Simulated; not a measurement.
# CsPbCl₃ and CsPbBr₃: how the bands change down the column

CsPbCl₃ and CsPbBr₃ in one structure type (Pm3̄m), both from a PBE calculation by the program. They differ in one element alone, Cl and Br, which stand in one column of the periodic table. Each panel has its zero at its own valence-band top.

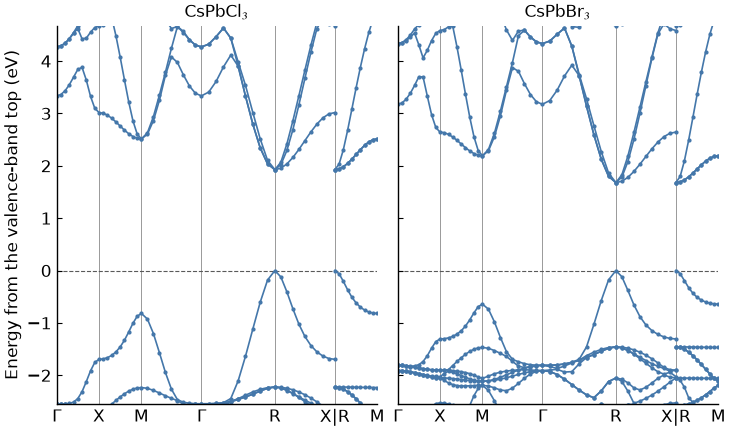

| compound | a (Å) | gap on the path (eV) | kind | valence top | conduction bottom |
| --- | --- | --- | --- | --- | --- |
| CsPbCl₃ | 5.61 | 1.93 | direct | R | R |
| CsPbBr₃ | 5.95 | 1.68 | direct | R | R |

From CsPbCl₃ to CsPbBr₃ the gap falls, from 1.93 to 1.68 eV. Both gaps are direct on this path. Spin–orbit coupling is left out, which matters most for the heaviest of them.

Run times and hardware (SCF and bands, PBE, 5 atoms, k-mesh 4×4×4, cutoff 420 eV), on shared hosts:

| formula | hardware | wall time |
| --- | --- | --- |
| CsPbCl3 | 1 × NVIDIA H100 80GB HBM3 (shared by up to 3 runs) with 3 threads of AMD EPYC 7R13 (Zen 3) | 2.9 s |
| CsPbBr3 | 1 × NVIDIA GB200 (shared by up to 2 runs) with 16 threads of Arm Neoverse V2 | 4.3 s |
